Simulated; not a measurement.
## Run report: Ti₄₈SeO₇, single-point calculation (part 1 of 3)

The run: single-point calculation of Ti₄₈SeO₇ (defect cell, 56 atoms in the cell). Method and program: DFT PBE, scalar-relativistic, plane waves, PAW, spin-polarised.

The structure derives from an entry of the Crystallography Open Database.

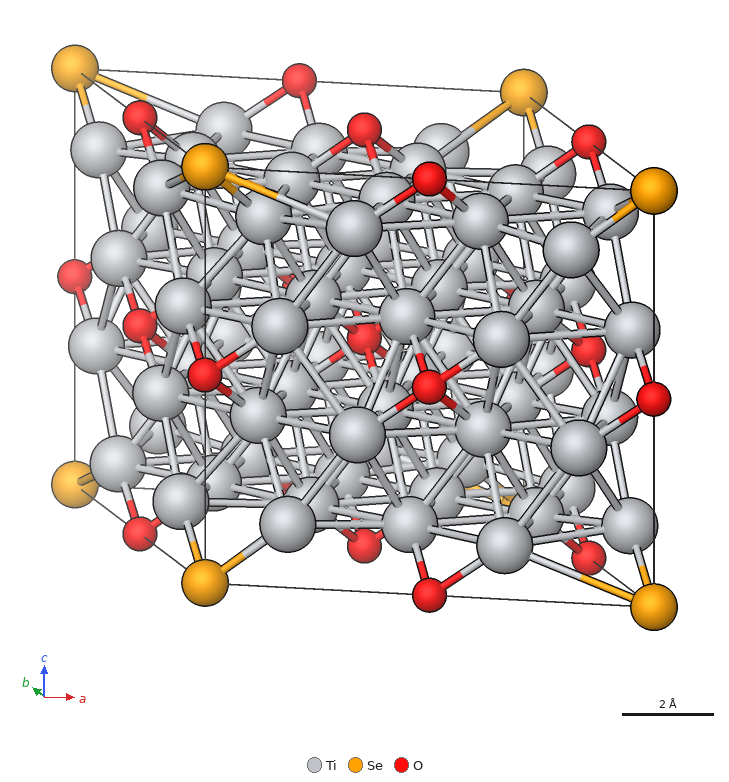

**Figure 1.** The structure (ball-and-stick view of the cell of the calculation, seen slightly off an axis). An atom can appear more than once, as a periodic image.

Input file
```yaml
crystal:
  lattice:
    - [10.26, 0.0, 0.0]
    - [-5.13, 8.885421, 0.0]
    - [0.0, 0.0, 9.48]
  atoms:
    - { symbol: Ti, position: [0.1843252448, -0.0002132248, 0.1521371997], spin: 0.2 }
    - { symbol: Ti, position: [0.1665494558, -0.0002507183, 0.6268027495] }
    - { symbol: Ti, position: [0.1645996324, 0.5036528089, 0.1309128648] }
    - { symbol: Ti, position: [0.1651676933, 0.4980275317, 0.6306910055] }
    - { symbol: Ti, position: [0.6676415011, 8.65706e-05, 0.1288475248] }
    - { symbol: Ti, position: [0.6599758862, -0.0001712191, 0.6241536348] }
    - { symbol: Ti, position: [0.6609142377, 0.4964594296, 0.130893092] }
    - { symbol: Ti, position: [0.6672800618, 0.5020775022, 0.6304206195] }
    - { symbol: Ti, position: [-0.0002434527, 0.1845612623, 0.1524818741], spin: 0.2 }
    - { symbol: Ti, position: [-0.0003469164, 0.1670133596, 0.6265356694] }
    - { symbol: Ti, position: [-0.0001435282, 0.6676002722, 0.1289025] }
    - { symbol: Ti, position: [-0.0003473261, 0.6604049654, 0.6243466817] }
    - { symbol: Ti, position: [0.5036340666, 0.1646381944, 0.1310493294] }
    - { symbol: Ti, position: [0.4974805915, 0.1654269041, 0.6304095283] }
    - { symbol: Ti, position: [0.4962413294, 0.6607923334, 0.1308840049] }
    - { symbol: Ti, position: [0.5019404544, 0.6676684624, 0.6303317815] }
    - { symbol: Ti, position: [0.3322331388, 0.3323690494, 0.1286513535] }
    - { symbol: Ti, position: [0.339355358, 0.3396896844, 0.6238896403] }
    - { symbol: Ti, position: [0.3389256481, 0.8355080054, 0.1307929928] }
    - { symbol: Ti, position: [0.3321709175, 0.8345675063, 0.6305314585] }
    - { symbol: Ti, position: [0.8353018727, 0.3391338796, 0.131116046] }
    - { symbol: Ti, position: [0.8342585661, 0.3325511443, 0.6304562907] }
    - { symbol: Ti, position: [0.8153830548, 0.8155768995, 0.1517931443], spin: 0.2 }
    - { symbol: Ti, position: [0.832926986, 0.8329028105, 0.6269158774] }
    - { symbol: Ti, position: [-0.0001712414, 0.3398063924, 0.3761791063] }
    - { symbol: Ti, position: [-0.0002935353, 0.3322899345, 0.8711805426] }
    - { symbol: Ti, position: [-0.0003390209, 0.8329307308, 0.3731924943] }
    - { symbol: Ti, position: [-0.0001162824, 0.815688314, 0.8483632427], spin: 0.2 }
    - { symbol: Ti, position: [0.4976561729, 0.3325822346, 0.3693498539] }
    - { symbol: Ti, position: [0.5033324838, 0.3389011292, 0.8690246135] }
    - { symbol: Ti, position: [0.5016193959, 0.8344958966, 0.3695068191] }
    - { symbol: Ti, position: [0.4963636028, 0.8354153461, 0.8692635258] }
    - { symbol: Ti, position: [0.3392938037, -0.000140278, 0.375977816] }
    - { symbol: Ti, position: [0.3323580266, 6.96008e-05, 0.8712468747] }
    - { symbol: Ti, position: [0.3320879795, 0.4978376318, 0.3695328404] }
    - { symbol: Ti, position: [0.3390511933, 0.503661313, 0.8690438524] }
    - { symbol: Ti, position: [0.8326762696, -0.0001598537, 0.3733275685] }
    - { symbol: Ti, position: [0.8156008645, 0.0001960058, 0.8480662059], spin: 0.2 }
    - { symbol: Ti, position: [0.8342208811, 0.5021496008, 0.3696593759] }
    - { symbol: Ti, position: [0.8352650974, 0.4964500969, 0.8691962394] }
    - { symbol: Ti, position: [0.1667384695, 0.1667787336, 0.3734059641] }
    - { symbol: Ti, position: [0.1843442793, 0.1845676767, 0.8476991376], spin: 0.2 }
    - { symbol: Ti, position: [0.165138288, 0.6676831804, 0.3694867624] }
    - { symbol: Ti, position: [0.1645244983, 0.6611704202, 0.8693735536] }
    - { symbol: Ti, position: [0.6673890603, 0.1654183813, 0.3696005702] }
    - { symbol: Ti, position: [0.6608845039, 0.1646404438, 0.8690137326] }
    - { symbol: Ti, position: [0.6600621303, 0.6604650679, 0.3758294567] }
    - { symbol: Ti, position: [0.6675686153, 0.6675183818, 0.8711632906] }
    - { symbol: Se, position: [0.0003293265, 0.0006263664, 0.0003810646], spin: 0.2 }
    - { symbol: O, position: [-0.0003752274, -0.0001924286, 0.5000710885] }
    - { symbol: O, position: [-0.0001158698, 0.4998839706, 0.0001241244] }
    - { symbol: O, position: [-0.0001328605, 0.5002643847, 0.5001392408] }
    - { symbol: O, position: [0.5000826179, 0.000139022, 4.78533e-05] }
    - { symbol: O, position: [0.4996614402, -5.73e-08, 0.499994466] }
    - { symbol: O, position: [0.4999341543, 0.4999110822, -3.55942e-05] }
    - { symbol: O, position: [0.499720539, 0.4999906376, 0.4999509062] }
magnetization:
  spin_polarized: true
basis:
  ecutwfc: 420
  fft_grid_basis: typed
kpoints:
  mp_grid: { grid: [3, 3, 1] }
hamiltonian:
  xc: pbe
  pseudopotentials: { kind: paw }
scf:
  occupations: { method: gaussian, width: 0.05 }
output:
  forces: true
  stress: false
  eigenvalues: true
  bader: true
  write_density: true
  volumetric_format: npy
  populations: true
```

Machine: 8 threads of Arm Neoverse V2, 24 GiB of memory available, shared host.

Launch command:
```bash
dft run input.yaml --threads 8 --pin off --max-ram 16384MiB --backend cpu --events-out ev --progress --plain --runs-dir out
```

What the program printed
```
Engine: dft, aarch64-unknown-linux-gnu
Pseudopotentials: kind: paw
Pseudopotential: Ti, paw, valence charge 12, recommended cutoff 420 eV (normal), Ti.paw
Pseudopotential: Se, paw, valence charge 16, recommended cutoff 420 eV (normal), Se.paw
Pseudopotential: O, paw, valence charge 6, recommended cutoff 420 eV (normal), O.paw
Functional definition: PBE
  parameter kappa = 0.804
  parameter beta = 0.06672455060314922
  exchange = pbe_x(kappa = kappa, mu = beta*pi^2/3)
  correlation = pbe_c(beta = beta)
Crystal: 56 atoms, lattice volume = 864.239 Å³
Basis set: ecut = 420 eV, 16855 PW (Γ), exchange–correlation on 144×144×128 points (8 copies of the dense FFT grid, shifted against one another)
Bands: 382, of which v1, the nominal top of the filled ones, is band 317 counted from 1 (316 counted from 0)
Symmetry: 1 space group operations
Space group: P1 (ITA 1), of the structure as read, at distance tolerance 9.5e-5 Å
Magnetic group: BNS 1.1 (UNI 1), of the structure as read, at distance tolerance 9.5e-5 Å
k-points: 5 of 9 (time reversal used)
Non-local potential: Ti, projectors of the file, l = 0: 3, l = 1: 2, l = 2: 3, l = 3: 1
Non-local potential: Se, projectors of the file, l = 0: 2, l = 1: 2, l = 2: 3, l = 3: 1
Non-local potential: O, projectors of the file, l = 0: 2, l = 1: 2, l = 2: 1
PAW form: soft (Blöchl's): semilocal exchange-correlation on the pseudo side does not see the compensation charge
PAW one-centre angular grid: Ti, 590 points (default); XC on 64 Gauss nodes
PAW one-centre angular grid: Se, 590 points (default); XC on 64 Gauss nodes
PAW one-centre angular grid: O, 110 points (default); XC on 64 Gauss nodes
Initial density: superposition of atomic densities (chi_scale 0.1, normalization cell, long waves kept (reshape's long-wave potential 0.08 eV rms))
Starting moments: Σ|m| = 1.4 μB on 7 of 56 sites
Initial wavefunctions: pseudopotential atomic-orbital guess
Functional: x = pbe(κ = 0.804, μ = 0.2195149727645171), c = pbe(β = 0.06672455060314922)
SCF iter   1: F=—  HF=-129479.303888 eV  |F-HF|=—  |Δ(HF+E_count)|=         —  Δρ=5.29e-2 (↑5.29e-2 ↓5.29e-2)  dr2=1.76e2  dr2_m=9.24e-2  M=0.042 μB ∫|m|=0.327 μB  β_m=0.30  ethr=3.10e-3  ⟨swp⟩=7.7  Hψ=16816  notcnv=0
Mixer restart at iter 1: flushing history
preconditioner: auto → Kerker (q_TF=auto, 2.591 Å⁻¹)  [metal: Δε(μ)=0.003 eV  Ē_g=4.052 eV  σ=0.050 eV  W_gap=0.03  n_scr=252 (ndim 8)  ℏωp=19.6 eV  f_vac=0.000  D(μ)=29.49/eV (n_scr^D=216)]
spin=Collinear: Kerker preconditioning applied to the charge; magnetization (m = ρ↑ − ρ↓) channel mixes plain (no charge-response kernel on spin).
SCF iter   2: F=—  HF=-129458.022294 eV  |F-HF|=—  |Δ(HF+E_count)|=    2.13e1  Δρ=2.26e-2 (↑2.25e-2 ↓2.26e-2)  dr2=5.26e1  dr2_m=4.63e-2  M=0.047 μB ∫|m|=0.311 μB  β_m=0.40  ethr=3.10e-3  ⟨swp⟩=3.0  Hψ=6178  notcnv=0  defer=464
SCF iter   3: F=—  HF=-129450.909999 eV  |F-HF|=—  |Δ(HF+E_count)|=    7.11e0  Δρ=1.19e-2 (↑1.19e-2 ↓1.19e-2)  dr2=1.61e1  dr2_m=1.03e-2  M=0.035 μB ∫|m|=0.260 μB  β_m=0.56  ethr=3.10e-3  ⟨swp⟩=2.0  Hψ=5754  notcnv=0  defer=466
SCF iter   4: F=—  HF=-129447.821146 eV  |F-HF|=—  |Δ(HF+E_count)|=    3.09e0  Δρ=9.40e-3 (↑9.37e-3 ↓9.40e-3)  dr2=8.86e0  dr2_m=2.33e-4  M=-0.007 μB ∫|m|=0.126 μB  β_m=0.50  ethr=2.54e-3  ⟨swp⟩=2.0  Hψ=5712  notcnv=0  defer=468
SCF iter   5: F=—  HF=-129447.131560 eV  |F-HF|=—  |Δ(HF+E_count)|=   6.90e-1  Δρ=3.57e-3 (↑3.57e-3 ↓3.52e-3)  dr2=7.05e-1  dr2_m=1.00e-4  M=-0.021 μB ∫|m|=0.084 μB  β_m=0.57  ethr=1.40e-3  ⟨swp⟩=2.0  Hψ=4572  notcnv=0  defer=468
SCF iter   6: F=—  HF=-129447.165539 eV  |F-HF|=—  |Δ(HF+E_count)|=   3.40e-2  Δρ=2.08e-3 (↑2.08e-3 ↓2.06e-3)  dr2=2.56e-1  dr2_m=3.79e-5  M=-0.017 μB ∫|m|=0.051 μB  β_m=0.53  ethr=1.11e-4  ⟨swp⟩=2.0  Hψ=5264  notcnv=0  defer=498
SCF iter   7: F=—  HF=-129447.168167 eV  |F-HF|=—  |Δ(HF+E_count)|=   2.63e-3  Δρ=1.02e-3 (↑1.02e-3 ↓1.02e-3)  dr2=7.21e-2  dr2_m=1.94e-5  M=-0.013 μB ∫|m|=0.039 μB  β_m=0.57  ethr=4.03e-5  ⟨swp⟩=2.0  Hψ=4710  notcnv=0  defer=498
SCF iter   8: F=—  HF=-129447.166524 eV  |F-HF|=—  |Δ(HF+E_count)|=   1.64e-3  Δρ=4.31e-4 (↑4.30e-4 ↓4.31e-4)  dr2=1.26e-2  dr2_m=2.64e-6  M=-0.008 μB ∫|m|=0.026 μB  β_m=0.61  ethr=1.14e-5  ⟨swp⟩=2.0  Hψ=4949  notcnv=0  defer=498
SCF iter   9: F=—  HF=-129447.166330 eV  |F-HF|=—  |Δ(HF+E_count)|=   1.94e-4  Δρ=3.07e-4 (↑3.05e-4 ↓3.07e-4)  dr2=7.38e-3  dr2_m=9.91e-7  M=-0.006 μB ∫|m|=0.018 μB  β_m=0.53  ethr=1.99e-6  ⟨swp⟩=2.0  Hψ=4840  notcnv=0  defer=498
SCF iter  10: F=—  HF=-129447.166237 eV  |F-HF|=—  |Δ(HF+E_count)|=   9.30e-5  Δρ=8.95e-5 (↑8.63e-5 ↓8.95e-5)  dr2=4.78e-4  dr2_m=6.14e-7  M=-0.005 μB ∫|m|=0.014 μB  β_m=0.56  ethr=1.16e-6  ⟨swp⟩=2.0  Hψ=4504  notcnv=0  defer=498
SCF iter  11: F=—  HF=-129447.166262 eV  |F-HF|=—  |Δ(HF+E_count)|=   2.47e-5  Δρ=3.79e-5 (↑3.64e-5 ↓3.79e-5)  dr2=9.26e-5  dr2_m=3.38e-7  M=-0.004 μB ∫|m|=0.010 μB  β_m=0.67  ethr=7.54e-8  ⟨swp⟩=2.0  Hψ=4843  notcnv=0  defer=498
SCF iter  12: F=—  HF=-129447.166283 eV  |F-HF|=—  |Δ(HF+E_count)|=   2.11e-5  Δρ=3.85e-5 (↑3.52e-5 ↓3.85e-5)  dr2=1.08e-4  dr2_m=1.41e-7  M=-0.003 μB ∫|m|=0.007 μB  β_m=0.67  ethr=1.46e-8  ⟨swp⟩=2.0  Hψ=4999  notcnv=0  defer=498
SCF iter  13: F=—  HF=-129447.166275 eV  |F-HF|=—  |Δ(HF+E_count)|=   8.64e-6  Δρ=1.77e-5 (↑1.77e-5 ↓1.37e-5)  dr2=1.43e-5  dr2_m=7.89e-8  M=-0.002 μB ∫|m|=0.005 μB  β_m=0.59  ethr=1.46e-8  ⟨swp⟩=2.0  Hψ=4576  notcnv=0  defer=498
SCF iter  14: F=—  HF=-129447.166277 eV  |F-HF|=—  |Δ(HF+E_count)|=   2.77e-6  Δρ=7.10e-6 (↑7.10e-6 ↓6.21e-6)  dr2=3.81e-6  dr2_m=5.46e-8  M=-0.002 μB ∫|m|=0.004 μB  β_m=0.61  ethr=2.26e-9  ⟨swp⟩=2.0  Hψ=4996  notcnv=0  defer=498
SCF iter  15: F=—  HF=-129447.166277 eV  |F-HF|=—  |Δ(HF+E_count)|=   2.18e-7  Δρ=4.89e-6 (↑4.28e-6 ↓4.89e-6)  dr2=1.75e-6  dr2_m=3.61e-8  M=-0.002 μB ∫|m|=0.004 μB  β_m=0.63  ethr=6.01e-10  ⟨swp⟩=2.0  Hψ=4590  notcnv=0  defer=498
SCF iter  16: F=—  HF=-129447.166277 eV  |F-HF|=—  |Δ(HF+E_count)|=   3.70e-8  Δρ=3.48e-6 (↑3.36e-6 ↓3.48e-6)  dr2=6.09e-7  dr2_m=2.05e-8  M=-0.001 μB ∫|m|=0.003 μB  β_m=0.61  ethr=2.75e-10  ⟨swp⟩=2.0  Hψ=4547  notcnv=0  defer=498
SCF iter  17: F=—  HF=-129447.166277 eV  |F-HF|=—  |Δ(HF+E_count)|=   2.48e-8  Δρ=2.45e-6 (↑1.52e-6 ↓2.45e-6)  dr2=2.64e-7  dr2_m=1.16e-8  M=-0.001 μB ∫|m|=0.002 μB  β_m=0.61  ethr=9.61e-11  ⟨swp⟩=2.0  Hψ=4565  notcnv=0  defer=498
SCF iter  18: F=—  HF=-129447.166277 eV  |F-HF|=—  |Δ(HF+E_count)|=   2.35e-8  Δρ=1.87e-6 (↑1.87e-6 ↓1.85e-6)  dr2=1.85e-7  dr2_m=5.45e-9  M=-0.001 μB ∫|m|=0.002 μB  β_m=0.50  ethr=4.16e-11  ⟨swp⟩=2.0  Hψ=4563  notcnv=0  defer=498
SCF iter  19: F=—  HF=-129447.166277 eV  |F-HF|=—  |Δ(HF+E_count)|=   4.60e-9  Δρ=6.88e-7 (↑6.75e-7 ↓6.88e-7)  dr2=1.30e-8  dr2_m=2.57e-9  M=-0.001 μB ∫|m|=0.001 μB  β_m=0.59  ethr=1.58e-11  ⟨swp⟩=10.2  Hψ=15045  notcnv=0
SCF iter  20: F=—  HF=-129447.166277 eV  |F-HF|=—  |Δ(HF+E_count)|=   4.23e-9  Δρ=6.63e-7 (↑6.63e-7 ↓4.29e-7)  dr2=1.29e-8  dr2_m=9.43e-10  M=-0.000 μB ∫|m|=0.001 μB  β_m=0.56  ethr=2.04e-12  ⟨swp⟩=2.2  Hψ=7125  notcnv=0
SCF iter  21: F=-129447.166277 eV  HF=-129447.166277 eV  |F-HF|=4.45e-9  |Δ(HF+E_count)|=   1.09e-9  Δρ=3.90e-7 (↑3.90e-7 ↓2.63e-7)  dr2=5.23e-9  dr2_m=3.29e-10  M=-0.000 μB ∫|m|=0.000 μB  ethr=2.04e-12  ⟨swp⟩=2.0  Hψ=6967  notcnv=0
SCF 1 converged in 21 iterations: F = -129447.166277 eV  dr2 = 5.23e-9
  greatest PAW one-centre occupation: 1.000 electrons in one spin orbital (limit 2), on the Se atom at site 48 (counted from 0), in its partial waves of l = 2
```

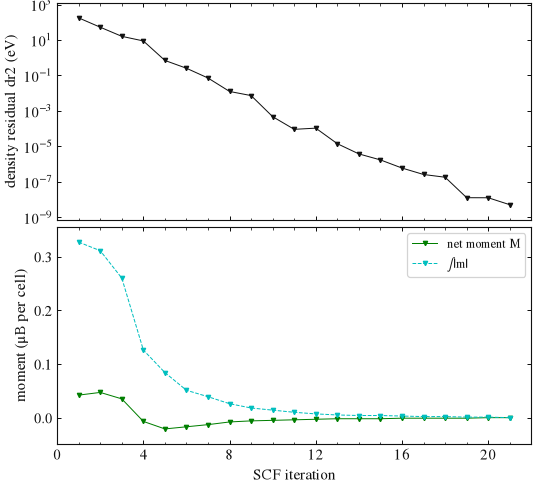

**Figure 2.** Convergence of the self-consistent field: density residual dr2 and magnetic moment against the SCF iteration. The residual falls almost steadily, with no more than small rises. The net moment stays at 0.0 μB per cell, and ∫|m| falls to zero.

Time and hardware: the run behind this (56 atoms in its input) took 6.2 min on 8 threads of Arm Neoverse V2. The machine was shared, and the program was a development build.
